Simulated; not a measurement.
**C₃H₃F₂GaO₂: Born-Oppenheimer dynamics**

Aim: follow C₃H₃F₂GaO₂ for 50 steps with a Nosé-Hoover thermostat (1500 K) and see how far bonds stretch and how energy moves between motion and potential.

The runs use an electronic-structure code, Gaussian basis; revPBE/def2-SVP with D4 dispersion.

### 1 Structure used throughout

The structure was relaxed beforehand with PBE0-D4 in a triple-zeta def2 set.

SMILES `[F][Ga-]1([F])[O]C=CC=[O+]1`, 11 atoms, charge 0, spin multiplicity 1.

Atoms are counted from 1 here; the program's logs count them from 0.

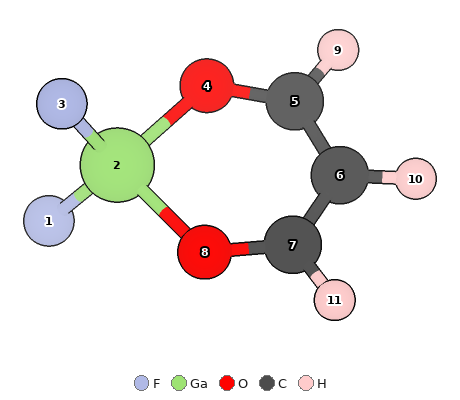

The geometry (fluorine light blue, gallium green, oxygen red, carbon dark grey, hydrogen pink); atoms are numbered from 1 in the order of the file.

Geometry (Å):

```
F    -0.7871   -2.0756    2.0843
Ga    0.4316   -1.0753    1.3410
F     2.0690   -1.1446    1.9342
O    -0.1590    0.7274    1.3100
C    -0.4229    1.3423    0.2327
C    -0.3324    0.8435   -1.0604
C     0.0776   -0.4496   -1.3584
O     0.4217   -1.3517   -0.5359
H    -0.7557    2.3765    0.3635
H    -0.5946    1.4978   -1.8798
H     0.1171   -0.7477   -2.4105
```

### 2 Dynamics

in.yaml

```yaml
crystal:
  periodic: [false, false, false]
  atoms:
    - {symbol: F, position_ang: [-0.787123, -2.075626, 2.084339]}
    - {symbol: Ga, position_ang: [0.431559, -1.075286, 1.340965]}
    - {symbol: F, position_ang: [2.069043, -1.144581, 1.934171]}
    - {symbol: O, position_ang: [-0.158987, 0.727368, 1.310034]}
    - {symbol: C, position_ang: [-0.422934, 1.342339, 0.232685]}
    - {symbol: C, position_ang: [-0.332422, 0.843492, -1.060411]}
    - {symbol: C, position_ang: [0.077638, -0.449636, -1.358416]}
    - {symbol: O, position_ang: [0.421721, -1.351678, -0.535938]}
    - {symbol: H, position_ang: [-0.755667, 2.376504, 0.363472]}
    - {symbol: H, position_ang: [-0.594576, 1.497771, -1.879777]}
    - {symbol: H, position_ang: [0.117147, -0.747666, -2.410524]}
basis:
  gaussian: {orbitals: def2-SVP}
hamiltonian: {xc: {name: revPBE}, dispersion: d4}
md: {timestep: 0.5 fs, n_steps: 50, ensemble: nvt_nose_hoover, temperature: 1500, initial_velocities: maxwell_boltzmann, seed: 544}
```

The run is started by

```bash
$ dft run in.yaml --threads 4 --pin off --events-out ev --progress --plain --max-ram 11315MiB
```

The program printed:

```text
Functional definition: revPBE
  name "revPBE"
  cite "Zhang & Yang, Phys. Rev. Lett. 80, 890 (1998) doi:10.1103/PhysRevLett.80.890"
  cite "Perdew, Burke & Ernzerhof, Phys. Rev. Lett. 77, 3865 (1996) doi:10.1103/PhysRevLett.77.3865"
  parameter kappa = 1.245
  parameter beta = 0.06672455060314922
  exchange = pbe_x(kappa = kappa, mu = beta*pi^2/3)
  correlation = pbe_c(beta = beta)
1585 factors; their error is unknown
mean field evaluation 1: about -65033.4437 eV, gradient 8.0e1 eV
mean field evaluation 2: about -65005.4622 eV, gradient 1.6e2 eV
mean field evaluation 4: about -65044.8809 eV, gradient 6.1e0 eV
mean field evaluation 8: about -65044.9603 eV, gradient 6.3e-2 eV
mean field evaluation 16: about -65044.8602 eV, gradient 4.9e-4 eV
mean field -65044.86015162 eV, -2390.3545215823 hartree, gradient 5.6e-5 eV, S^2 0.000000; 0 other end points of the search recorded, 0 dependent functions left out
the calculation of the forces begins
reference -65044.86020860 eV, -2390.3545236763 hartree; 43, 43 occupied and 102, 102 virtual orbitals, 1585 factors
md step     0: t =     0.00 fs  T =  1500.0 K  F+E_penalty+E_count = -65045.77578890 eV  E_kin = 1.745010 eV  conserved = -65044.03077891 eV  (32 SCF iters)
these checks for a lower state are left out or cut short: starts, cluster_reference, orbital_swaps, neighbouring_geometries, increment
1585 factors; their error is unknown
mean field -65044.85986291 eV, -2390.3545109723 hartree, gradient 2.6e-5 eV, S^2 0.000000; 0 other end points of the search recorded, 0 dependent functions left out
the calculation of the forces begins
reference -65044.85991995 eV, -2390.3545130687 hartree; 43, 43 occupied and 102, 102 virtual orbitals, 1585 factors
md step     1: t =     0.50 fs  T =  1499.5 K  F+E_penalty+E_count = -65045.77370299 eV  E_kin = 1.744484 eV  conserved = -65044.02921863 eV  (35 SCF iters, 3 dispersion substeps)
these checks for a lower state are left out or cut short: starts, cluster_reference, orbital_swaps, neighbouring_geometries, increment
1585 factors; their error is unknown
mean field evaluation 32: about -65044.7777 eV, gradient 2.7e-5 eV
mean field -65044.77767931 eV, -2390.3514907807 hartree, gradient 2.7e-5 eV, S^2 0.000000; 0 other end points of the search recorded, 0 dependent functions left out
the calculation of the forces begins
reference -65044.77773639 eV, -2390.3514928783 hartree; 43, 43 occupied and 102, 102 virtual orbitals, 1585 factors
md step     2: t =     1.00 fs  T =  1429.2 K  F+E_penalty+E_count = -65045.68964546 eV  E_kin = 1.662679 eV  conserved = -65044.02696737 eV  (34 SCF iters, 3 dispersion substeps)
[... from here on, the SCF cycles and remarks between the steps are left out ...]
md step     3: t =     1.50 fs  T =  1314.8 K  F+E_penalty+E_count = -65045.55440636 eV  E_kin = 1.529529 eV  conserved = -65044.02488218 eV  (36 SCF iters, 3 dispersion substeps)
md step     4: t =     2.00 fs  T =  1182.0 K  F+E_penalty+E_count = -65045.39835842 eV  E_kin = 1.375092 eV  conserved = -65044.02328428 eV  (35 SCF iters, 3 dispersion substeps)
md step     5: t =     2.50 fs  T =  1051.7 K  F+E_penalty+E_count = -65045.24567788 eV  E_kin = 1.223527 eV  conserved = -65044.02219438 eV  (35 SCF iters, 3 dispersion substeps)
md step     6: t =     3.00 fs  T =   938.6 K  F+E_penalty+E_count = -65045.11330003 eV  E_kin = 1.091866 eV  conserved = -65044.02151695 eV  (36 SCF iters, 3 dispersion substeps)
md step     7: t =     3.50 fs  T =   851.7 K  F+E_penalty+E_count = -65045.01188565 eV  E_kin = 0.990873 eV  conserved = -65044.02115082 eV  (36 SCF iters, 3 dispersion substeps)
md step     8: t =     4.00 fs  T =   796.3 K  F+E_penalty+E_count = -65044.94718622 eV  E_kin = 0.926360 eV  conserved = -65044.02103609 eV  (37 SCF iters, 3 dispersion substeps)
md step     9: t =     4.50 fs  T =   773.7 K  F+E_penalty+E_count = -65044.92097224 eV  E_kin = 0.900100 eV  conserved = -65044.02117109 eV  (37 SCF iters, 3 dispersion substeps)
md step    10: t =     5.00 fs  T =   782.1 K  F+E_penalty+E_count = -65044.93109607 eV  E_kin = 0.909901 eV  conserved = -65044.02160463 eV  (36 SCF iters, 3 dispersion substeps)
md step    11: t =     5.50 fs  T =   815.7 K  F+E_penalty+E_count = -65044.97077125 eV  E_kin = 0.948907 eV  conserved = -65044.02240921 eV  (35 SCF iters, 3 dispersion substeps)
md step    12: t =     6.00 fs  T =   863.6 K  F+E_penalty+E_count = -65045.02761113 eV  E_kin = 1.004675 eV  conserved = -65044.02364610 eV  (35 SCF iters, 3 dispersion substeps)
md step    13: t =     6.50 fs  T =   910.1 K  F+E_penalty+E_count = -65045.08309886 eV  E_kin = 1.058699 eV  conserved = -65044.02530627 eV  (36 SCF iters, 3 dispersion substeps)
md step    14: t =     7.00 fs  T =   934.7 K  F+E_penalty+E_count = -65045.11341151 eV  E_kin = 1.087357 eV  conserved = -65044.02718620 eV  (36 SCF iters, 3 dispersion substeps)
md step    15: t =     7.50 fs  T =   916.5 K  F+E_penalty+E_count = -65045.09343919 eV  E_kin = 1.066143 eV  conserved = -65044.02867410 eV  (36 SCF iters, 3 dispersion substeps)
md step    16: t =     8.00 fs  T =   842.4 K  F+E_penalty+E_count = -65045.00691672 eV  E_kin = 0.979957 eV  conserved = -65044.02859247 eV  (36 SCF iters, 3 dispersion substeps)
md step    17: t =     8.50 fs  T =   722.1 K  F+E_penalty+E_count = -65044.86389519 eV  E_kin = 0.840072 eV  conserved = -65044.02570202 eV  (35 SCF iters, 3 dispersion substeps)
md step    18: t =     9.00 fs  T =   599.9 K  F+E_penalty+E_count = -65044.71633094 eV  E_kin = 0.697923 eV  conserved = -65044.02051473 eV  (34 SCF iters, 3 dispersion substeps)
md step    19: t =     9.50 fs  T =   542.8 K  F+E_penalty+E_count = -65044.64592105 eV  E_kin = 0.631499 eV  conserved = -65044.01674538 eV  (37 SCF iters, 3 dispersion substeps)
md step    20: t =    10.00 fs  T =   595.7 K  F+E_penalty+E_count = -65044.70869274 eV  E_kin = 0.692984 eV  conserved = -65044.01827018 eV  (36 SCF iters, 3 dispersion substeps)
md step    21: t =    10.50 fs  T =   739.8 K  F+E_penalty+E_count = -65044.88164115 eV  E_kin = 0.860603 eV  conserved = -65044.02390189 eV  (35 SCF iters, 3 dispersion substeps)
md step    22: t =    11.00 fs  T =   905.8 K  F+E_penalty+E_count = -65045.07931396 eV  E_kin = 1.053724 eV  conserved = -65044.02884974 eV  (35 SCF iters, 3 dispersion substeps)
md step    23: t =    11.50 fs  T =  1026.9 K  F+E_penalty+E_count = -65045.22128184 eV  E_kin = 1.194612 eV  conserved = -65044.03041805 eV  (36 SCF iters, 3 dispersion substeps)
md step    24: t =    12.00 fs  T =  1074.1 K  F+E_penalty+E_count = -65045.27450298 eV  E_kin = 1.249557 eV  conserved = -65044.02924548 eV  (36 SCF iters, 3 dispersion substeps)
md step    25: t =    12.50 fs  T =  1054.1 K  F+E_penalty+E_count = -65045.24844324 eV  E_kin = 1.226297 eV  conserved = -65044.02702171 eV  (35 SCF iters, 3 dispersion substeps)
md step    26: t =    13.00 fs  T =   990.5 K  F+E_penalty+E_count = -65045.17174507 eV  E_kin = 1.152298 eV  conserved = -65044.02489325 eV  (35 SCF iters, 3 dispersion substeps)
md step    27: t =    13.50 fs  T =   908.7 K  F+E_penalty+E_count = -65045.07447266 eV  E_kin = 1.057185 eV  conserved = -65044.02328397 eV  (36 SCF iters, 3 dispersion substeps)
md step    28: t =    14.00 fs  T =   829.4 K  F+E_penalty+E_count = -65044.98052289 eV  E_kin = 0.964826 eV  conserved = -65044.02221610 eV  (36 SCF iters, 3 dispersion substeps)
md step    29: t =    14.50 fs  T =   766.5 K  F+E_penalty+E_count = -65044.90630452 eV  E_kin = 0.891744 eV  conserved = -65044.02158218 eV  (36 SCF iters, 3 dispersion substeps)
md step    30: t =    15.00 fs  T =   728.9 K  F+E_penalty+E_count = -65044.86175671 eV  E_kin = 0.847995 eV  conserved = -65044.02127440 eV  (36 SCF iters, 3 dispersion substeps)
md step    31: t =    15.50 fs  T =   720.8 K  F+E_penalty+E_count = -65044.85172158 eV  E_kin = 0.838510 eV  conserved = -65044.02122348 eV  (35 SCF iters, 3 dispersion substeps)
md step    32: t =    16.00 fs  T =   742.8 K  F+E_penalty+E_count = -65044.87699838 eV  E_kin = 0.864130 eV  conserved = -65044.02140609 eV  (36 SCF iters, 3 dispersion substeps)
md step    33: t =    16.50 fs  T =   792.6 K  F+E_penalty+E_count = -65044.93477975 eV  E_kin = 0.922052 eV  conserved = -65044.02184008 eV  (36 SCF iters, 3 dispersion substeps)
md step    34: t =    17.00 fs  T =   864.4 K  F+E_penalty+E_count = -65045.01840177 eV  E_kin = 1.005594 eV  conserved = -65044.02256278 eV  (36 SCF iters, 3 dispersion substeps)
md step    35: t =    17.50 fs  T =   948.7 K  F+E_penalty+E_count = -65045.11678923 eV  E_kin = 1.103662 eV  conserved = -65044.02360985 eV  (35 SCF iters, 3 dispersion substeps)
md step    36: t =    18.00 fs  T =  1031.9 K  F+E_penalty+E_count = -65045.21413576 eV  E_kin = 1.200444 eV  conserved = -65044.02499000 eV  (35 SCF iters, 3 dispersion substeps)
md step    37: t =    18.50 fs  T =  1096.7 K  F+E_penalty+E_count = -65045.29024285 eV  E_kin = 1.275803 eV  conserved = -65044.02663492 eV  (35 SCF iters, 3 dispersion substeps)
md step    38: t =    19.00 fs  T =  1123.6 K  F+E_penalty+E_count = -65045.32225304 eV  E_kin = 1.307134 eV  conserved = -65044.02826740 eV  (36 SCF iters, 3 dispersion substeps)
md step    39: t =    19.50 fs  T =  1095.7 K  F+E_penalty+E_count = -65045.28971044 eV  E_kin = 1.274660 eV  conserved = -65044.02916939 eV  (36 SCF iters, 3 dispersion substeps)
md step    40: t =    20.00 fs  T =  1008.3 K  F+E_penalty+E_count = -65045.18599290 eV  E_kin = 1.172947 eV  conserved = -65044.02810340 eV  (35 SCF iters, 3 dispersion substeps)
md step    41: t =    20.50 fs  T =   883.2 K  F+E_penalty+E_count = -65045.03573201 eV  E_kin = 1.027419 eV  conserved = -65044.02423175 eV  (36 SCF iters, 3 dispersion substeps)
md step    42: t =    21.00 fs  T =   774.4 K  F+E_penalty+E_count = -65044.90340279 eV  E_kin = 0.900881 eV  conserved = -65044.01921655 eV  (35 SCF iters, 3 dispersion substeps)
md step    43: t =    21.50 fs  T =   743.7 K  F+E_penalty+E_count = -65044.86520484 eV  E_kin = 0.865228 eV  conserved = -65044.01740430 eV  (36 SCF iters, 3 dispersion substeps)
md step    44: t =    22.00 fs  T =   811.9 K  F+E_penalty+E_count = -65044.94729354 eV  E_kin = 0.944508 eV  conserved = -65044.02098728 eV  (35 SCF iters, 3 dispersion substeps)
md step    45: t =    22.50 fs  T =   935.9 K  F+E_penalty+E_count = -65045.09633082 eV  E_kin = 1.088734 eV  conserved = -65044.02669208 eV  (35 SCF iters, 3 dispersion substeps)
md step    46: t =    23.00 fs  T =  1043.9 K  F+E_penalty+E_count = -65045.22437903 eV  E_kin = 1.214395 eV  conserved = -65044.03011457 eV  (34 SCF iters, 3 dispersion substeps)
md step    47: t =    23.50 fs  T =  1086.2 K  F+E_penalty+E_count = -65045.27248839 eV  E_kin = 1.263596 eV  conserved = -65044.03015736 eV  (35 SCF iters, 3 dispersion substeps)
md step    48: t =    24.00 fs  T =  1053.3 K  F+E_penalty+E_count = -65045.23113346 eV  E_kin = 1.225366 eV  conserved = -65044.02818956 eV  (35 SCF iters, 3 dispersion substeps)
md step    49: t =    24.50 fs  T =   963.9 K  F+E_penalty+E_count = -65045.12356262 eV  E_kin = 1.121349 eV  conserved = -65044.02574637 eV  (36 SCF iters, 3 dispersion substeps)
these checks for a lower state are left out or cut short: starts, cluster_reference, orbital_swaps, neighbouring_geometries, increment
1585 factors; their error is unknown
mean field evaluation 416: about -65044.1057 eV, gradient 9.3e-6 eV
mean field -65044.10565533 eV, -2390.3267943550 hartree, gradient 9.3e-6 eV, S^2 0.000000; 0 other end points of the search recorded, 0 dependent functions left out
the calculation of the forces begins
reference -65044.10571242 eV, -2390.3267964532 hartree; 43, 43 occupied and 102, 102 virtual orbitals, 1585 factors
1585 factors; their error is unknown
mean field -65044.10565533 eV, -2390.3267943550 hartree, gradient 1.4e-5 eV, S^2 0.000000; 1 other end points of the search recorded, 0 dependent functions left out
the calculation of the forces begins
reference -65044.10571242 eV, -2390.3267964532 hartree; 43, 43 occupied and 102, 102 virtual orbitals, 1585 factors
md step    50: t =    25.00 fs  T =   846.2 K  F+E_penalty+E_count = -65044.98346459 eV  E_kin = 0.984373 eV  conserved = -65044.02364093 eV  (35 SCF iters, 3 dispersion substeps)
Total energy: -65044.98352168 eV, -2390.3590553486 hartree
Atom 0 at    -0.754086    -2.098242     2.230621 Å, force     0.317525     0.580898    -0.468539 eV/Å
Atom 1 at     0.451409    -1.068278     1.377420 Å, force     0.177142    -0.346364     0.235792 eV/Å
Atom 2 at     2.117970    -1.444583     1.977932 Å, force    -0.835126     0.550678    -0.364303 eV/Å
Atom 3 at    -0.248900     0.817489     1.214479 Å, force     0.248958    -0.751052    -0.930110 eV/Å
Atom 4 at    -0.581684     1.372850     0.076556 Å, force    -1.581562     3.068359     4.251371 eV/Å
Atom 5 at    -0.402448     0.955960    -1.197683 Å, force    -0.457675    -1.006111    -0.707049 eV/Å
Atom 6 at     0.082570    -0.325411    -1.358267 Å, force     3.415834    -2.994449    -3.535499 eV/Å
Atom 7 at     0.510129    -1.302656    -0.581970 Å, force    -1.161498     1.915398    -0.136402 eV/Å
Atom 8 at    -1.128692     2.390264     0.320522 Å, force     0.874719    -1.259574    -0.769359 eV/Å
Atom 9 at    -0.771493     1.471927    -2.097795 Å, force     0.199658     0.220984     0.304679 eV/Å
Atom 10 at     0.440374    -0.532131    -2.511459 Å, force    -1.197975     0.021235     2.119420 eV/Å
Dipole moment:    -0.349098     0.860104    -0.935961 e Å
```

Run time: 54 s. Hardware: 4 threads of Intel Xeon 6975P-C, shared host.

### 3 Frames and traces

Every 4 steps, with energies from the start:

| time (fs) | T (K) | potential (meV) | conserved (meV) | C7–H11 (Å) |
| --- | --- | --- | --- | --- |
| 0.0 | 1500 | 0.0 | 0.00 | 1.094 |
| 2.0 | 1182 | 377.4 | 7.49 | 1.261 |
| 4.0 | 796 | 828.6 | 9.74 | 1.319 |
| 6.0 | 864 | 748.2 | 7.13 | 1.237 |
| 8.0 | 842 | 768.9 | 2.19 | 1.058 |
| 10.0 | 596 | 1067.1 | 12.51 | 0.974 |
| 12.0 | 1074 | 501.3 | 1.53 | 1.121 |
| 14.0 | 829 | 795.3 | 8.56 | 1.283 |
| 16.0 | 743 | 898.8 | 9.37 | 1.324 |
| 18.0 | 1032 | 561.7 | 5.79 | 1.224 |
| 20.0 | 1008 | 589.8 | 2.68 | 1.040 |
| 22.0 | 812 | 828.5 | 9.79 | 0.979 |
| 24.0 | 1053 | 544.7 | 2.59 | 1.138 |

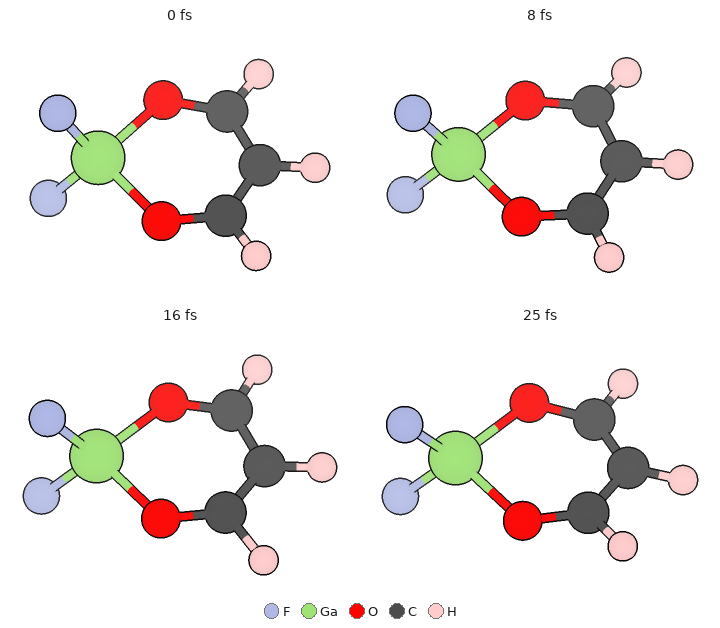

Four frames; sticks are those of the first frame.

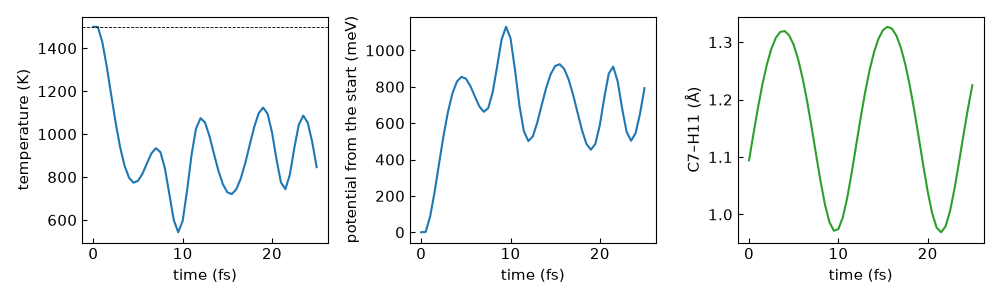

Temperature (the set value dashed), potential energy and the bond that swings most.

Positions (Å) and forces (eV/Å) at 25.0 fs:

```xyz
11

F    -0.754   -2.098    2.231    0.318    0.581   -0.469
Ga    0.451   -1.068    1.377    0.177   -0.346    0.236
F     2.118   -1.445    1.978   -0.835    0.551   -0.364
O    -0.249    0.817    1.214    0.249   -0.751   -0.930
C    -0.582    1.373    0.077   -1.582    3.068    4.251
C    -0.402    0.956   -1.198   -0.458   -1.006   -0.707
C     0.083   -0.325   -1.358    3.416   -2.994   -3.535
O     0.510   -1.303   -0.582   -1.161    1.915   -0.136
H    -1.129    2.390    0.321    0.875   -1.260   -0.769
H    -0.771    1.472   -2.098    0.200    0.221    0.305
H     0.440   -0.532   -2.511   -1.198    0.021    2.119
```

### 4 Summary of results

| quantity | value |
| --- | --- |
| length | 50 steps of 0.5 fs |
| temperature, first and last frame | 1500, 846 K |
| temperature, second half | mean 917 K, from 721 to 1124 K |
| swing of the potential | 1130 meV |
| largest change of the conserved energy | 14.03 meV |
| range of C7–H11 | 0.969 to 1.327 Å |

**Reading.** The temperature starts at 1500 K and ranges from 543 to 1500 K; in so small a system it swings widely. The conserved energy moves by 14.03 meV, 1.2 % of the potential's swing, so the step is short enough for this stretch. C7–H11 swings most, by 0.36 Å; no bond breaks. A run of 25 fs gives no averages.
